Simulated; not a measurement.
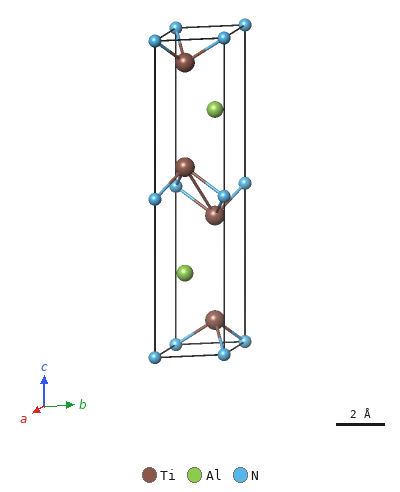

The structure as given in the input (ball-and-stick view of the cell of the calculation, seen slightly off an axis).

Run report: Ti$_{2}$AlN, single-point calculation

- system: Ti$_{2}$AlN (8 atoms in the cell)
- method: DFT, PBE, plane waves, PAW, no spin polarisation

The structure derives from a Materials Project entry.

Input file
```yaml
crystal:
  lattice:
    - [2.9977391892, 0.0, 0.0]
    - [-1.4988695946, 2.5961182918, 0.0]
    - [0.0, 0.0, 13.6421641358]
  atoms:
    - { symbol: Ti, position: [0.3333333333, 0.6666666667, 0.0849567399] }
    - { symbol: Ti, position: [0.6666666667, 0.3333333333, 0.5849567399] }
    - { symbol: Ti, position: [0.6666666667, 0.3333333333, 0.9150432601] }
    - { symbol: Ti, position: [0.3333333333, 0.6666666667, 0.4150432601] }
    - { symbol: Al, position: [0.3333333333, 0.6666666667, 0.75] }
    - { symbol: Al, position: [0.6666666667, 0.3333333333, 0.25] }
    - { symbol: "N", position: [0.0, 0.0, 0.0] }
    - { symbol: "N", position: [0.0, 0.0, 0.5] }
basis:
  ecutwfc: 420
kpoints:
  mp_grid: { grid: [6, 6, 1] }
  band_path:
    path:
      - [[0.0, 0.0, 0.0], [0.5, 0.0, 0.0], [0.33333333, 0.33333333, 0.0], [0.0, 0.0, 0.0], [0.0, 0.0, 0.5], [0.5, 0.0, 0.5], [0.33333333, 0.33333333, 0.5], [0.0, 0.0, 0.5]]
      - [[0.5, 0.0, 0.5], [0.5, 0.0, 0.0]]
      - [[0.33333333, 0.33333333, 0.5], [0.33333333, 0.33333333, 0.0]]
    npoints: 14
hamiltonian:
  xc: pbe
scf:
  occupations: { method: fermi_dirac, width: 0.15 }
  n_extra_bands: 20
output:
  forces: true
  stress: true
  eigenvalues: true
  populations: true
  dos: { projected: true, de: 0.02, nscf_kmesh: { grid: [9, 9, 2] } }
  bader: true
  write_density: true
  write_potential: true
  elf: true
  volumetric_format: npy
```

Launched with:
```bash
dft run input.yaml --threads 1 --pin off --max-ram 2560MiB --backend cpu --events-out ev --progress --plain --runs-dir out
```

Log
```
scf.n_extra_bands = 20 over 32 filled bands (N_el = 64.0): the run solves 52 bands
Engine: dft, x86_64-unknown-linux-gnu
Pseudopotentials: kind: paw
Pseudopotential: Ti, paw, valence charge 12, recommended cutoff 420 eV (normal), Ti.paw
Pseudopotential: Al, paw, valence charge 3, recommended cutoff 420 eV (normal), Al.paw
Pseudopotential: N, paw, valence charge 5, recommended cutoff 420 eV (normal), N.paw
Functional definition: PBE
  parameter kappa = 0.804
  parameter beta = 0.06672455060314922
  exchange = pbe_x(kappa = kappa, mu = beta*pi^2/3)
  correlation = pbe_c(beta = beta)
Crystal: 8 atoms, lattice volume = 106.170 Å³
Basis set: ecut = 420 eV, 2013 PW (Γ), exchange–correlation on 48×48×192 points (8 copies of the dense FFT grid, shifted against one another)
Bands: 52, of which v1, the nominal top of the filled ones, is band 32 counted from 1 (31 counted from 0)
Symmetry: 24 space group operations
Space group: P63/mmc (ITA 194), of the structure as read, at distance tolerance 4.7e-5 Å
k-points: 7 of 36
Non-local potential: Ti, projectors of the file, l = 0: 3, l = 1: 2, l = 2: 3, l = 3: 1
Non-local potential: Al, projectors of the file, l = 0: 2, l = 1: 2, l = 2: 1
Non-local potential: N, projectors of the file, l = 0: 2, l = 1: 2, l = 2: 1
PAW form: soft (Blöchl's): semilocal exchange-correlation on the pseudo side does not see the compensation charge
PAW one-centre angular grid: Ti, 590 points (default); XC on 64 Gauss nodes
PAW one-centre angular grid: Al, 110 points (default); XC on 64 Gauss nodes
PAW one-centre angular grid: N, 110 points (default); XC on 64 Gauss nodes
Initial density: superposition of atomic densities (neutral atoms: chi_scale 0, normalization atom), corrected by the library's trained network
Initial wavefunctions: pseudopotential atomic-orbital guess
Functional: x = pbe(κ = 0.804, μ = 0.2195149727645171), c = pbe(β = 0.06672455060314922)
SCF iter   1: F=—  HF=-11851.241157 eV  |F-HF|=—  |Δ(HF+E_count)|=         —  Δρ=6.85e-3  dr2=1.20e-1  ethr=1.77e-3  ⟨swp⟩=6.7  Hψ=1541  notcnv=0  defer=1
preconditioner: auto → Kerker (q_TF=auto, 2.508 Å⁻¹)  [metal: Δε(μ)=0.171 eV  Ē_g=8.245 eV  σ=0.150 eV  W_gap=0.27  n_scr=28 (ndim 8)  ℏωp=20.4 eV  f_vac=0.000  D(μ)=3.79/eV (n_scr^D=28)]
SCF iter   2: F=—  HF=-11851.228891 eV  |F-HF|=—  |Δ(HF+E_count)|=   1.23e-2  Δρ=3.77e-3  dr2=4.82e-2  ethr=1.88e-4  ⟨swp⟩=1.0  Hψ=420  notcnv=0  defer=1
SCF iter   3: F=—  HF=-11851.221775 eV  |F-HF|=—  |Δ(HF+E_count)|=   7.12e-3  Δρ=6.12e-4  dr2=2.24e-3  ethr=7.54e-5  ⟨swp⟩=1.4  Hψ=366  notcnv=0  defer=1
SCF iter   4: F=—  HF=-11851.221439 eV  |F-HF|=—  |Δ(HF+E_count)|=   3.36e-4  Δρ=2.12e-4  dr2=1.07e-4  ethr=3.51e-6  ⟨swp⟩=2.0  Hψ=394  notcnv=0  defer=1
SCF iter   5: F=—  HF=-11851.221415 eV  |F-HF|=—  |Δ(HF+E_count)|=   2.37e-5  Δρ=4.71e-5  dr2=4.98e-6  ethr=1.67e-7  ⟨swp⟩=2.1  Hψ=421  notcnv=0  defer=1
SCF iter   6: F=—  HF=-11851.221395 eV  |F-HF|=—  |Δ(HF+E_count)|=   2.02e-5  Δρ=1.15e-5  dr2=1.49e-7  ethr=7.78e-9  ⟨swp⟩=2.1  Hψ=449  notcnv=0  defer=1
SCF iter   7: F=-11851.221395 eV  HF=-11851.221395 eV  |F-HF|=9.25e-9  |Δ(HF+E_count)|=   1.05e-8  Δρ=2.99e-6  dr2=1.26e-8  ethr=1.56e-10  ⟨swp⟩=10.7  Hψ=1771  notcnv=0
SCF 1 converged in 7 iterations: F = -11851.221395 eV  dr2 = 1.26e-8
  greatest PAW one-centre occupation: 0.999 electrons in one spin orbital (limit 2), on the Ti atom at site 3 (counted from 0), in its partial waves of l = 0
```

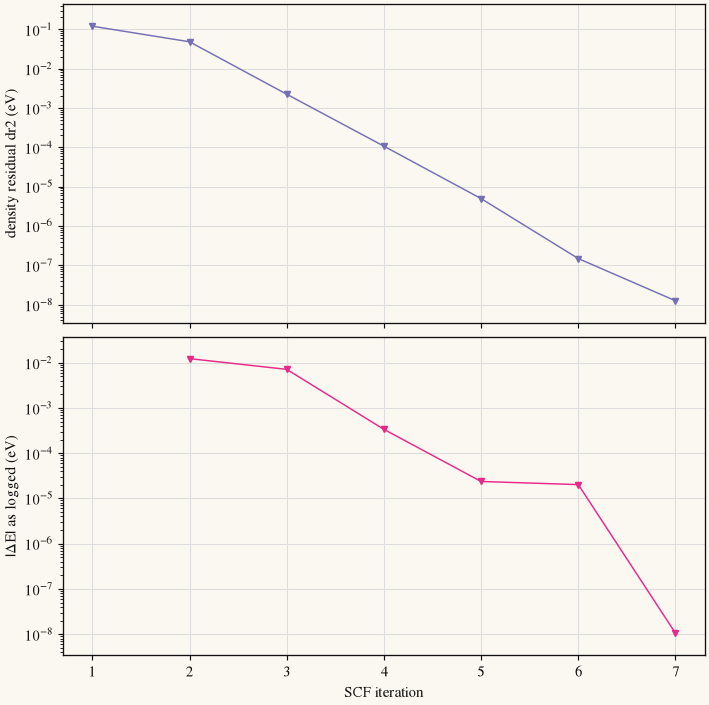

Convergence of the self-consistent field: density residual dr2 and size of the energy change against the SCF iteration. The residual falls at every step.

```
NSCF: frozen V_eff on 129 k-points
NSCF: frozen V_eff on 24 k-points
SCF converged after 7 iterations
Free energy (F): -11851.221395 eV
Harris-Foulkes:  -11851.221395 eV  (|F-HF|=9.25e-9)
Internal energy: -11850.943235 eV  (E = F + TS)
E sigma→0 (E₀):  -11851.082315 eV
Entropy (-TS):   -0.278160 eV (-34.770 meV/atom)
Fermi energy:    12.687353 eV
--- Per-component energies (eV) ---
  E_band       = -605.438624
  E_kinetic    = 1403.891423
  E_local      = -5885.498985  (includes V_loc(G=0)·N_el)
  E_nonlocal   = 139.568514
  E_hartree    = 2584.595560
  E_xc         = -594.537253
  E_vxc        = -705.467446  (∫ρ·V_xc dr)
  E_paw        = -5378.595480  (= ΣΔE_a)
  E_vpaw       = -727.118086  (= ΣTr[D̂ρ^β])
  E_aug_tail   = 0.000631  (compensation charges beyond the density's cutoff)
  E_ewald      = -4120.367644
  E_smearing   = -0.278160  (= −TS)
  E_closure    = -0.000000  (closes the sum)
  Σ components = -11851.221395   (vs F -11851.221395, Δ=0.00e0)
--- Forces (eV/Å), atoms counted from 1 ---
  atom   1  Ti    -0.00000000    -0.00000000    -0.00029711
  atom   2  Ti    -0.00000000     0.00000000    -0.00029711
  atom   3  Ti     0.00000000     0.00000000     0.00029711
  atom   4  Ti     0.00000000    -0.00000000     0.00029711
  atom   5  Al     0.00000000    -0.00000000     0.00000000
  atom   6  Al    -0.00000000     0.00000000    -0.00000000
  atom   7  N      0.00000000    -0.00000000    -0.00000000
  atom   8  N      0.00000000     0.00000000     0.00000000
  max |Σ_I F_I| component: 5.32e-17 eV/Å
--- Stress (GPa, compression-positive) ---
       -0.002944       0.000000      -0.000000
       -0.000000      -0.002944       0.000000
       -0.000000       0.000000       0.005158
  P = ⅓ Tr σ = -0.0002 GPa (-0.002 kbar)
--- Band table (eV; the first three rows and the last of 7) ---
  k-point 0: bands = ["-44.3554", "-44.3553", "-44.2796", "-44.2795", "-20.9055", "-20.9028", "-20.4650", "-20.4620", "-20.3957", "-20.3957", "-20.3957", "-20.3957", "-20.3512", "-20.3512", "-20.3511", "-20.3511", "-3.1489", "-3.1385", "4.1709", "4.5203", "5.9398", "6.7233", "8.3047", "8.3047", "8.3062", "8.3062", "9.4398", "10.5506", "12.1611", "12.6926", "13.0917", "13.0917", "13.1089", "13.1089", "14.0645", "14.0645", "14.1088", "14.1088", "14.7210", "14.7210", "14.7670", "14.7670", "14.8989", "14.9454", "16.0605", "17.0978", "17.0978", "17.1797", "17.1797", "17.9202", "18.6733", "21.5536"]
  k-point 1: bands = ["-44.3354", "-44.3353", "-44.2686", "-44.2685", "-20.8748", "-20.8726", "-20.5432", "-20.5421", "-20.4513", "-20.4505", "-20.4335", "-20.4335", "-20.4334", "-20.4323", "-20.3636", "-20.3636", "-2.9461", "-2.9398", "4.7660", "4.9892", "6.4677", "7.0986", "7.4606", "7.7616", "8.2985", "8.2997", "10.0833", "10.5700", "12.0925", "12.2181", "12.3963", "12.9758", "13.1535", "13.4405", "13.4792", "13.7512", "14.0115", "14.0646", "14.5880", "14.7346", "14.9683", "15.0374", "15.8739", "16.1218", "16.5457", "16.8722", "16.9288", "17.1814", "17.2821", "18.7515", "19.7490", "20.0854"]
  k-point 2: bands = ["-44.2925", "-44.2925", "-44.2491", "-44.2490", "-20.8612", "-20.8604", "-20.7556", "-20.7548", "-20.5847", "-20.5834", "-20.5002", "-20.5001", "-20.4607", "-20.4591", "-20.3967", "-20.3967", "-2.5704", "-2.5690", "5.9218", "6.4600", "6.5610", "7.3359", "7.4800", "7.7474", "8.2055", "8.2084", "10.5367", "11.0732", "11.1048", "11.3117", "11.8084", "11.9453", "13.6315", "13.7381", "14.0420", "14.1604", "14.3031", "14.6854", "14.9017", "14.9298", "14.9839", "15.1255", "15.6596", "16.1683", "16.2810", "16.7024", "16.8663", "16.9926", "17.1828", "17.8208", "18.8138", "20.5348"]
  k-point 6: bands = ["-44.2473", "-44.2473", "-44.2473", "-44.2473", "-20.8030", "-20.8029", "-20.7534", "-20.7534", "-20.7527", "-20.7527", "-20.6137", "-20.6136", "-20.4907", "-20.4907", "-20.4895", "-20.4895", "-2.3090", "-2.3089", "6.9042", "6.9042", "6.9337", "6.9337", "7.8888", "7.9194", "10.0906", "10.0906", "10.3758", "10.7723", "11.0698", "11.0698", "11.4225", "11.4225", "11.9911", "12.8959", "13.9048", "13.9048", "14.1476", "14.1476", "14.6497", "15.0133", "15.0133", "15.6726", "15.6744", "15.6744", "16.2380", "16.5776", "17.0329", "17.0329", "17.2554", "17.4706", "18.5023", "18.5023"]
--- Löwdin populations: 8 sites ---
  site symbol       q [e]
     0     Ti     11.3313
     1     Ti     11.3313
     2     Ti     11.3313
     3     Ti     11.3313
     4     Al      3.4366
     5     Al      3.4366
     6      N      5.6983
     7      N      5.6983
  spilling = 0.006327 (of n_electrons = 64.000000)
--- Bader charges: 8 sites ---
  site symbol  charge [e]  shift [e]
     0     Ti      1.2795     0.0005
     1     Ti      1.2795     0.0005
     2     Ti      1.2795     0.0005
     3     Ti      1.2795     0.0005
     4     Al     -0.7447     0.0004
     5     Al     -0.7447     0.0004
     6      N     -1.8143     0.0006
     7      N     -1.8142     0.0006
  estimated error of the sums over rays = 6.9e-4 e
```

File bader_charges.tsv
```
# site	symbol	x_ang	y_ang	z_ang	partial_charge_e	electrons	volume_ang3	relative_density_drop	shared_charge_e	partial_wave_shift_e
# quadrature_error_electrons = 6.9e-4
0	Ti	0.0000	1.7307	1.1590	1.27953	20.72047	10.56	-	1.27953	0.00050
1	Ti	1.4989	0.8654	7.9801	1.27946	20.72054	10.57	-	1.27946	0.00050
2	Ti	1.4989	0.8654	12.4832	1.27946	20.72054	10.57	-	1.27946	0.00050
3	Ti	0.0000	1.7307	5.6621	1.27945	20.72055	10.57	-	1.27945	0.00050
4	Al	0.0000	1.7307	10.2316	-0.74473	13.74473	20.77	-	-0.74473	0.00043
5	Al	1.4989	0.8654	3.4105	-0.74472	13.74472	20.77	-	-0.74472	0.00043
6	N	0.0000	0.0000	0.0000	-1.81426	8.81426	11.18	-	-1.81426	0.00056
7	N	0.0000	0.0000	6.8211	-1.81419	8.81419	11.18	-	-1.81419	0.00056
```

Summary

```csv
quantity,value
outcome,converged
space group (tolerance 0.01 Å),P6₃/mmc (194)
electrons treated,64
free energy,−11851.2214 eV
Fermi energy,12.687 eV
gap on the k-point mesh,none (metallic)
pressure,0.00 GPa
largest force (length of the vector),under 0.001 eV/Å
hardware,"1 thread of Intel Xeon (Granite Rapids), 176 GiB of memory available, shared host"
wall time,48 s
peak memory,0.6 GiB
```

Remarks

These settings are looser than, or depart from, a standard set-up, so the numbers are not reference values for this system. Results for this metal are sensitive to the k-point mesh.
